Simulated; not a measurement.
# CdS (P6_3mc): S_i (6-fold void), q = 0

Aim: the structure, spin and electronic states of S_i (6-fold void) in CdS (P6_3mc) with charge 0. The model is a cell of 72 host atoms with 1 S put in.

Main program and level: unnamed code; plane-wave PAW DFT, r2SCAN; relaxation and single points of a defect supercell.

## Step 1: The structure

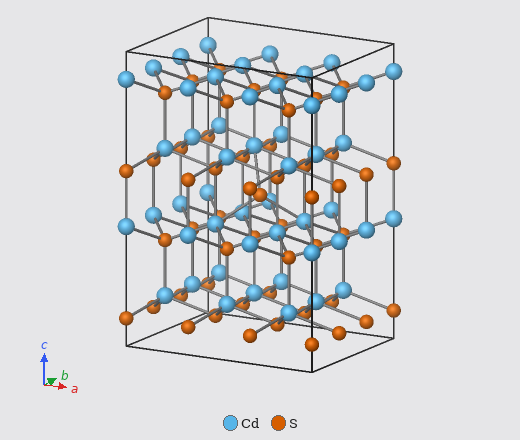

The cell as given, slightly off an axis (cadmium blue, sulfur orange). Bonds to atoms that aren't drawn are left out. Some periodic images of atoms are drawn too.

The cell holds 73 atoms: 36 Cd and 37 S. Its edges and angles: a = 12.492 Å, b = 12.492 Å, c = 13.535 Å, α = 90.0°, β = 90.0°, γ = 120.0°. It derives from CdS (space group P6_3mc). Nearest the centre at fractional (0.279, 0.721, 0.094): S73 at 0.00 Å, S23 at 2.44 Å, Cd17 at 2.44 Å, Cd10 at 2.44 Å, Cd42 at 2.44 Å, S12 at 2.44 Å, S44 at 2.44 Å, S15 at 3.80 Å.

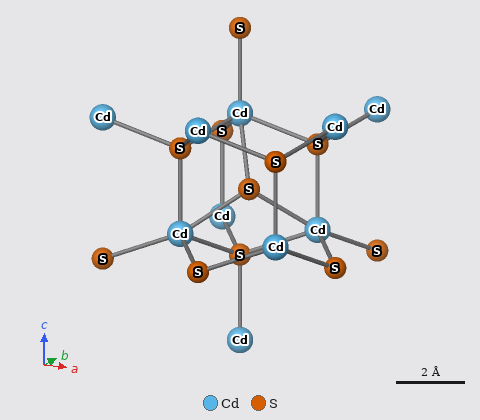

The atoms within 5 Å of the centre.

As a file:

```xyz
73
Lattice="12.4917 0.0000 0.0000 -6.2458 10.8181 0.0000 0.0000 0.0000 13.5350" Properties=species:S:1:pos:R:3 pbc="T T T"
Cd    2.0819    1.2020    3.3845
Cd    0.0000    2.4040    0.0007
S     2.0819    1.2020    5.9344
S     0.0000    2.4040    2.5506
Cd    2.0819    1.2020   10.1520
Cd    0.0000    2.4040    6.7682
S     2.0819    1.2020   12.7019
S     0.0000    2.4040    9.3181
Cd    0.0000    4.8080    3.3845
Cd   -2.0819    6.0101    0.0007
S     0.0000    4.8080    5.9344
S    -2.0819    6.0101    2.5506
Cd    0.0000    4.8080   10.1520
Cd   -2.0819    6.0101    6.7682
S     0.0000    4.8080   12.7019
S    -2.0819    6.0101    9.3181
Cd   -2.0819    8.4141    3.3845
Cd   -4.1639    9.6161    0.0007
S    -2.0819    8.4141    5.9344
S    -4.1639    9.6161    2.5506
Cd   -2.0819    8.4141   10.1520
Cd   -4.1639    9.6161    6.7682
S    -2.0819    8.4141   12.7019
S    -4.1639    9.6161    9.3181
Cd    6.2458    1.2020    3.3845
Cd    4.1639    2.4040    0.0007
S     6.2458    1.2020    5.9344
S     4.1639    2.4040    2.5506
Cd    6.2458    1.2020   10.1520
Cd    4.1639    2.4040    6.7682
S     6.2458    1.2020   12.7019
S     4.1639    2.4040    9.3181
Cd    4.1639    4.8080    3.3845
Cd    2.0819    6.0101    0.0007
S     4.1639    4.8080    5.9344
S     2.0819    6.0101    2.5506
Cd    4.1639    4.8080   10.1520
Cd    2.0819    6.0101    6.7682
S     4.1639    4.8080   12.7019
S     2.0819    6.0101    9.3181
Cd    2.0819    8.4141    3.3845
Cd    0.0000    9.6161    0.0007
S     2.0819    8.4141    5.9344
S     0.0000    9.6161    2.5506
Cd    2.0819    8.4141   10.1520
Cd    0.0000    9.6161    6.7682
S     2.0819    8.4141   12.7019
S     0.0000    9.6161    9.3181
Cd   10.4097    1.2020    3.3845
Cd    8.3278    2.4040    0.0007
S    10.4097    1.2020    5.9344
S     8.3278    2.4040    2.5506
Cd   10.4097    1.2020   10.1520
Cd    8.3278    2.4040    6.7682
S    10.4097    1.2020   12.7019
S     8.3278    2.4040    9.3181
Cd    8.3278    4.8080    3.3845
Cd    6.2458    6.0101    0.0007
S     8.3278    4.8080    5.9344
S     6.2458    6.0101    2.5506
Cd    8.3278    4.8080   10.1520
Cd    6.2458    6.0101    6.7682
S     8.3278    4.8080   12.7019
S     6.2458    6.0101    9.3181
Cd    6.2458    8.4141    3.3845
Cd    4.1639    9.6161    0.0007
S     6.2458    8.4141    5.9344
S     4.1639    9.6161    2.5506
Cd    6.2458    8.4141   10.1520
Cd    4.1639    9.6161    6.7682
S     6.2458    8.4141   12.7019
S     4.1639    9.6161    9.3181
S    -1.0196    7.8007    1.2757
```

The host's dielectric constants go in as inputs: (6.29, 6.29, 6.38) for the electrons alone, (9.82, 9.82, 10.49) with the ions, computed on the host (DFPT, PBEsol, on the r2SCAN cell), and a cell off the functional's own equilibrium shifts the ionic part.

The cell's shortest repeat is 12.5 Å.

## Step 2: Relaxing the atoms, r2SCAN

Each atom starts 0.05 Å or so off its site in a random direction: a symmetric start keeps its symmetry, and would miss off-centre moves and Jahn–Teller distortions. Forces are taken at one point at (¼, ¼, ¼).

q0.relax/input.yaml reads:

```yaml
crystal:
  lattice:
    - [4.16389271, -3.0e-08, 0.0]
    - [-2.08194633, 3.60603688, 0.0]
    - [0.0, 0.0, 6.76750797]
  atoms:
    - { symbol: Cd, position: [0.66666667, 0.33333333, 0.50010522] }
    - { symbol: Cd, position: [0.33333333, 0.66666667, 0.00010522] }
    - { symbol: S, position: [0.66666667, 0.33333333, 0.87689478] }
    - { symbol: S, position: [0.33333333, 0.66666667, 0.37689478] }
  supercell: [3, 3, 2]
  defects:
    - { interstitial: { symbol: S, position: [0.278919, 0.721081, 0.09425] } }
basis:
  ecutwfc: 500
  xc_grid: 2
hamiltonian:
  xc: r2scan
  pseudopotentials: { kind: paw, paw: { folder: soft_1 } }
kpoints:
  mp_grid: { grid: [1, 1, 1], shift: [0.25, 0.25, 0.25] }
scf:
  occupations: { method: fixed }
  max_iter: 80
output:
  forces: true
  charged_corrections: { epsilon: [6.29, 6.29, 6.38], static_epsilon: [9.82, 9.82, 10.49] }
relax:
  f_tol: 0.02
  max_steps: 80
  random_displacement: { amplitude: 0.05, seed: 3591 }
checkpoint:
  write: "../q0.relax.run"
  compress: false
  write_wavefunctions: true
  write_every: 100000
```

On the command line:

```console
$ dft run input.yaml --threads 32 --pin off --max-ram 56524MiB --backend cuda --events-out ev --progress --plain --runs-dir out --max-vram 78GiB
```

The log of the run:

```text
[... repeated set-up lines and file paths are left out, and long positions are rounded to six places ...]
Engine: dft, aarch64-unknown-linux-gnu
[...]
Pseudopotential: Cd, paw, valence charge 20, recommended cutoff 500 eV (meta_gga), soft_1/Cd.paw
Pseudopotential: S, paw, valence charge 6, recommended cutoff 500 eV (meta_gga), soft_1/S.paw
Functional definition: r2SCAN
[...]
Crystal: 73 atoms, lattice volume = 1829.073 Å³
Basis set: ecut = 500 eV, 46549 PW (Γ), exchange–correlation on 192×192×200 points (8 copies of the dense FFT grid, shifted against one another)
Bands: 566, of which v1, the nominal top of the filled ones, is band 471 counted from 1 (470 counted from 0)
[...]
k-points: 1
[...]
Functional: x = r2scan, c = r2scan; τ floored in thin density (d = 2e-4 eV/Å³)
[...]
SCF 1 converged in 11 iterations: F = -331224.742440 eV  dr2 = 6.69e-7
[...]
relax step   1: F+E_penalty+E_count = -331224.74244031 eV  Δ(F+E_penalty+E_count) = +0.000e0 eV  max|allowed force component| = 2.638e0 eV/Å  Δτ_max = 0.0000 Å  (11 SCF iters, dr2 threshold 1.00e-5 eV [...]
[... the SCF cycles and remarks between the steps are left out from here to the last step ...]
relax step   9: F+E_penalty+E_count = -331229.33201337 eV  Δ(F+E_penalty+E_count) = -1.046e-2 eV  max|allowed force component| = 3.158e-2 eV/Å  Δτ_max = 0.0817 Å  (8 SCF iters, accepted)
relax step  10: F+E_penalty+E_count = -331229.33283045 eV  Δ(F+E_penalty+E_count) = -8.171e-4 eV  max|allowed force component| = 3.278e-2 eV/Å  Δτ_max = 0.0574 Å  (7 SCF iters, accepted)
[...]
relax step  11: F+E_penalty+E_count = -331229.33367638 eV  Δ(F+E_penalty+E_count) = -8.459e-4 eV  max|allowed force component| = 4.569e-3 eV/Å  Δτ_max = 0.0279 Å  (7 SCF iters, accepted)
[...]
SCF converged after 2 iterations
[...]
```

Run time: 15 s. Hardware: 1 × NVIDIA GB200 with 32 threads of Arm Neoverse V2, shared host; peak memory 2.8 GiB; 43 s of CPU time.

Relaxation path:

```csv
step,energy less that of the first step (eV),largest force component (eV/Å)
1,0.0000,2.6376
2,-2.4914,2.3610
3,-3.2011,1.7770
4,-3.6853,1.0994
5,-4.1122,0.9263
6,-4.3751,0.3698
7,-4.5201,0.2423
8,-4.5791,0.0645
9,-4.5896,0.0316
10,-4.5904,0.0328
11,-4.5912,0.0046
```

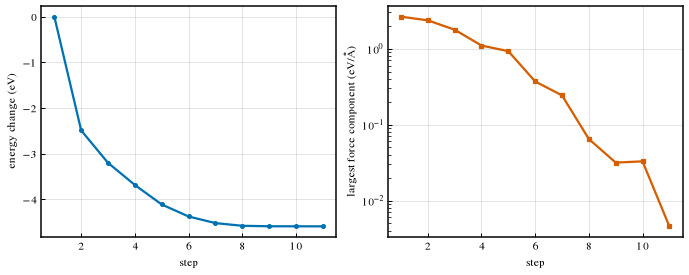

Energy and largest force along the relaxation.

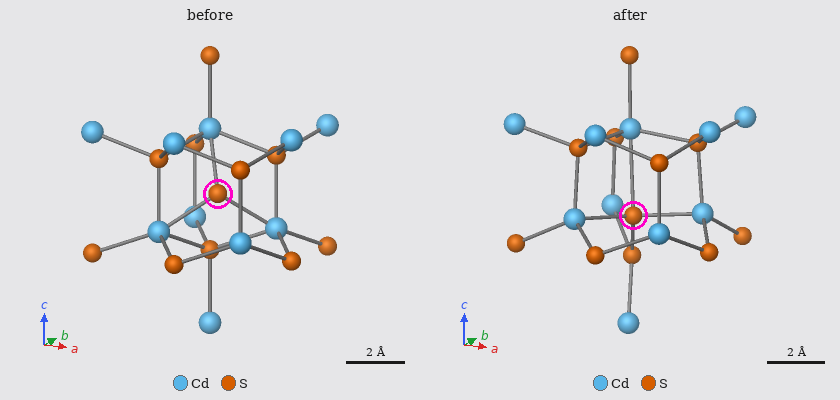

Before and after: the atoms that start within 5 Å of the centre. S73, which moves most, is ringed if it is among them.

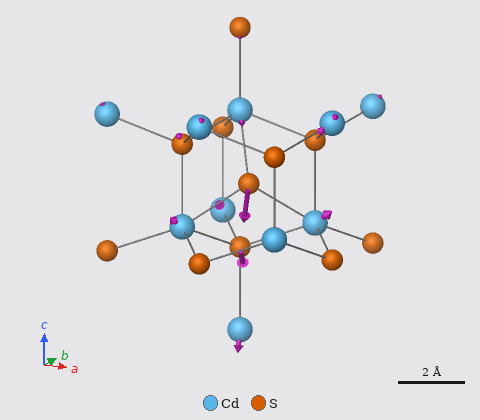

Displacements in the relaxation from the typed sites near the centre, scaled, the mean shift taken out; the longest in the cell stands for 1.38 Å.

The atoms that moved most (Å, from the sites as typed, ahead of the random displacement, the mean shift of all atoms taken out):

```csv
atom,dx,dy,dz,length
S73,-0.634,0.402,-1.159,1.381
S23,-0.569,0.647,-0.642,1.075
Cd42,0.346,0.112,0.247,0.440
Cd21,0.025,-0.078,-0.420,0.428
Cd18,-0.348,0.207,0.080,0.412
Cd10,0.019,-0.285,0.174,0.335
S44,0.158,0.047,0.232,0.285
S12,0.039,-0.122,0.174,0.216
```

The largest force component ends at 0.0046 eV/Å, within the tolerance of 0.02 eV/Å. The energy fell by 4.59 eV, counted from the randomly displaced start.

Neighbours of S73 at the end:

```csv
atom,distance (Å)
S23,2.066
Cd10,2.512
Cd42,2.519
Cd17,3.101
Cd18,3.285
S12,3.508
S44,3.539
S20,3.797
```

Among the atoms that came to bonding distance: S23–S73 2.07 Å (from 2.44).

## Step 3: Levels and charges at this geometry

Defect states can disperse in a cell of this size, so the energy is taken again at a 2×2×2 shifted mesh, on the relaxed structure. This run also reports how far each state near the gap is spread.

The sampling is now a 2×2×2 shifted mesh.

q0.point/input.yaml reads:

```yaml
crystal:
  checkpoint: "../q0.relax.run"
  host: checkpoint
basis:
  ecutwfc: 500
  xc_grid: 2
hamiltonian:
  xc: r2scan
  pseudopotentials: { kind: paw, paw: { folder: soft_1 } }
kpoints:
  mp_grid: { grid: [2, 2, 2], shift: [0.5, 0.5, 0.5] }
scf:
  occupations: { method: fermi_dirac, width: 0.01 }
  max_iter: 80
output:
  forces: true
  eigenvalues: true
  charged_corrections:
    epsilon: [6.29, 6.29, 6.38]
    static_epsilon: [9.82, 9.82, 10.49]
    defect_position: [0.278919, 0.721081, 0.09425]
  eigenstates: { localisation: true }
  populations: true
  band_densities: [{ bands: [v1, v1] }, { bands: [c1, c1] }]
  write_density: true
  write_potential: true
  volumetric_format: npy
  elf: true
checkpoint:
  read: "../q0.relax.run"
  write: "../q0.point.run"
  compress: false
  write_wavefunctions: false
  write_every: 100000
```

The log of the run:

```text
crystal.checkpoint: the structure is that of <dir>, a `relax` run, at its step 11: its result, under r2scan at a charge of 0 e; 73 atoms read, 0 with a starting moment; crystal.structure_sha256 for th [...]
[...]
Crystal: 73 atoms, lattice volume = 1829.073 Å³
Basis set: ecut = 500 eV, 46549 PW (Γ), exchange–correlation on 192×192×200 points (8 copies of the dense FFT grid, shifted against one another)
Bands: 566, of which v1, the nominal top of the filled ones, is band 471 counted from 1 (470 counted from 0)
[...]
k-points: 4 of 8 (time reversal used)
[...]
SCF iter   2: F=—  HF=-331228.561210 eV  |F-HF|=—  |Δ(HF+E_count)|=   6.79e-3  Δρ=4.05e-4  dr2=2.67e-3  dr2_τ=5.04e-5  ethr=9.67e-7  ⟨swp⟩=2.0  Hψ=2464  notcnv=0
[...]
SCF iter   5: F=—  HF=-331228.575420 eV  |F-HF|=—  |Δ(HF+E_count)|=   4.20e-6  Δρ=9.61e-6  dr2=1.32e-6  dr2_τ=4.81e-8  ethr=9.90e-10  ⟨swp⟩=2.0  Hψ=3620  notcnv=0
SCF iter   6: F=-331228.575420 eV  HF=-331228.575420 eV  |F-HF|=7.57e-9  |Δ(HF+E_count)|=   7.42e-8  Δρ=2.21e-6  dr2=9.61e-8  dr2_τ=7.18e-9  ethr=1.06e-11  ⟨swp⟩=14.2  Hψ=20842  notcnv=0
SCF 1 converged in 6 iterations: F = -331228.575420 eV  dr2 = 9.61e-8
[...]
SCF converged after 6 iterations
Free energy (F): -331228.575420 eV
[...]
--- Löwdin populations: 73 sites ---
[...]
spilling = 0.007122 (of n_electrons = 942.000000)
--- Band densities, each state counted as filled ---
[...]
```

Wall time 7.6 s (1 × NVIDIA GB200 with 32 threads); peak memory 4.3 GiB; 84 s of CPU time.

Under r2SCAN at a 2×2×2 shifted mesh the largest force component on this structure is 0.03 eV/Å.

States next to the filling edge at the first k-point, on the run's own zero (eigenstates.tsv). The participation number counts the atoms that a state is spread over, of 73; bands count from 0.

```csv
spin,band,energy (eV),occupation,participation,largest share on,share
both,465,5.998,2.00,46.6,S72,0.04
both,466,6.024,2.00,46.1,S7,0.05
both,467,6.145,2.00,49.4,S28,0.03
both,468,6.194,2.00,50.2,S35,0.03
both,469,6.765,2.00,5.3,S73,0.36
both,470,6.833,2.00,4.0,S23,0.45
both,471,9.135,0.00,71.4,Cd61,0.02
both,472,9.656,0.00,64.3,S23,0.03
both,473,9.716,0.00,67.5,Cd29,0.03
both,474,9.930,0.00,64.4,S73,0.03
both,475,10.166,0.00,33.4,S73,0.10
```

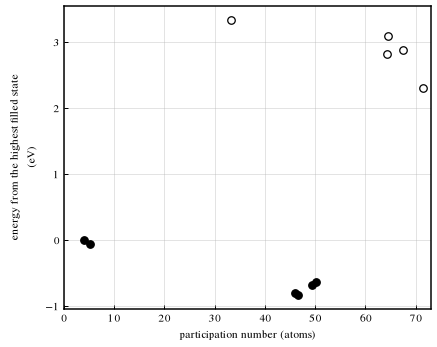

States next to the filling edge at the first k-point: energy against spread. Filled marks are occupied, open marks empty.

Under r2SCAN at the first k-point of a 2×2×2 shifted mesh, the highest filled state is spread over 4 of 73 atoms, and the lowest empty one, 2.30 eV above it, is spread over 71 of 73 atoms.

## Step 4: Outcome

* charge: 0
* total moment: none, the run has no spin polarisation
* energy gained in the first finished relaxation of this state as set up: 4.59 eV, from the start as set up
* largest displacement from the places given at the start: 1.38 Å
* neighbours of S73: S 2.07, Cd 2.51, Cd 2.52, Cd 3.10, Cd 3.29, S 3.51, S 3.54 Å
* highest filled state at the first k-point: spread over 4 of 73 atoms
* lowest empty state at the first k-point: 2.30 eV above it, spread over 71 of 73 atoms

**Reading.** At charge 0 the cell relaxes by 4.59 eV from its start (a figure that depends in part on that start) in its first finished relaxation; after the last one (r2SCAN) atoms stand up to 1.38 Å from the places given at the start; at the first k-point the highest filled state is spread over 4 of 73 atoms and the lowest empty one lies 2.30 eV above it. The energy fell by 4.591 eV from the randomly displaced start; against the sites as typed, S73 ends farthest off, by 1.38 Å, once the mean shift is taken out. S73 ends 1.38 Å from where it was put, so the defect's name tells the start alone. What this leaves open: r2SCAN makes the gap too small and tends to spread out bound carriers; spin–orbit coupling, which can matter with heavy atoms, is left out.

[Logs are printed without paths, hosts, clocks, repeated set-up lines and the standing remarks that a program may print on its own settings, such as how far it seeks lower states.]

[Hosts, paths, dates, database ids (printed as entryN), source tags and the programs' standing remarks are cut or masked in the printed files.]

[A defect's name tells the site on which it was built; relaxed atoms can leave that site.]

[For some hosts the program warned that the k-mesh of the response run may be too coarse for force constants and the static dielectric constant; such warnings are not shown here.]
